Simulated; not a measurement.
# Which transitions make the dielectric constant of ZnSe?

Stilleite (ZnSe), space group F4̄3m (No. 216), a = 5.668 Å. The response was computed with LDA, from independent transitions between the bands, on a mesh of 10 × 10 × 10 k-points with the bands interpolated in between, with Gaussian lines of 0.17 eV full width.

All transitions between bands add to the electrons' share of the dielectric constant, ε∞, each weighted by the inverse of its energy.

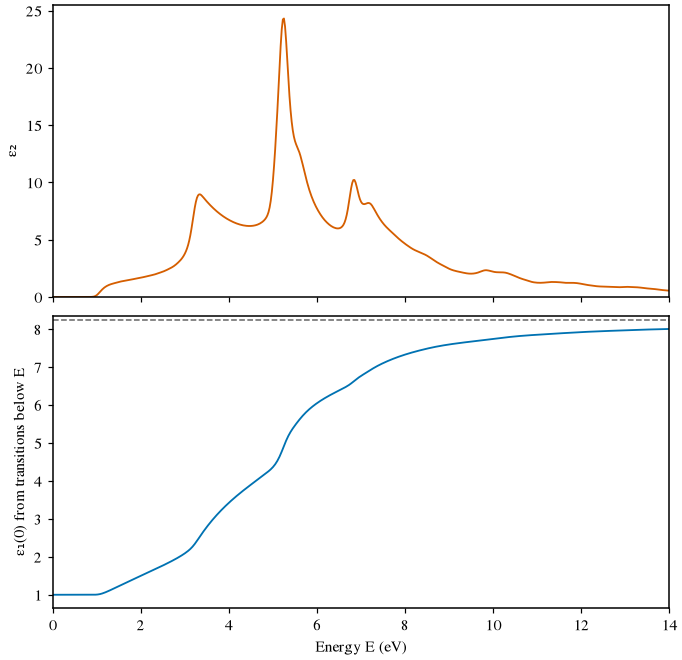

The lower curve adds up the transitions by ε₁(0) = 1 + (2/π) ∫ ε₂(E)/E dE, from zero to the energy on the axis. The dashed line marks where the run's own curve of ε₁ starts, 8.25. Half of what exceeds 1 is reached at 5.1 eV; transitions above 8 eV add 0.92. The integral ends at 8.00, so a small part comes from transitions beyond the plot. Weighted with E instead of 1/E, the same integral counts electrons: up to 14 eV it comes to 7.2 electrons for each ZnSe.

Without local fields ε∞ as a rule comes out larger than with them. The attraction between electron and hole is left out; it would move strength to lower energies. Since LDA tends to underestimate gaps, a measured ε∞ is probably lower.

Run time: 11 s on 4 threads of Arm Neoverse V1, shared host (SCF, optical response and bands, LDA, ZnSe, 2 atoms, k-mesh 7×7×7, cutoff 420 eV, dense mesh 10×10×10).
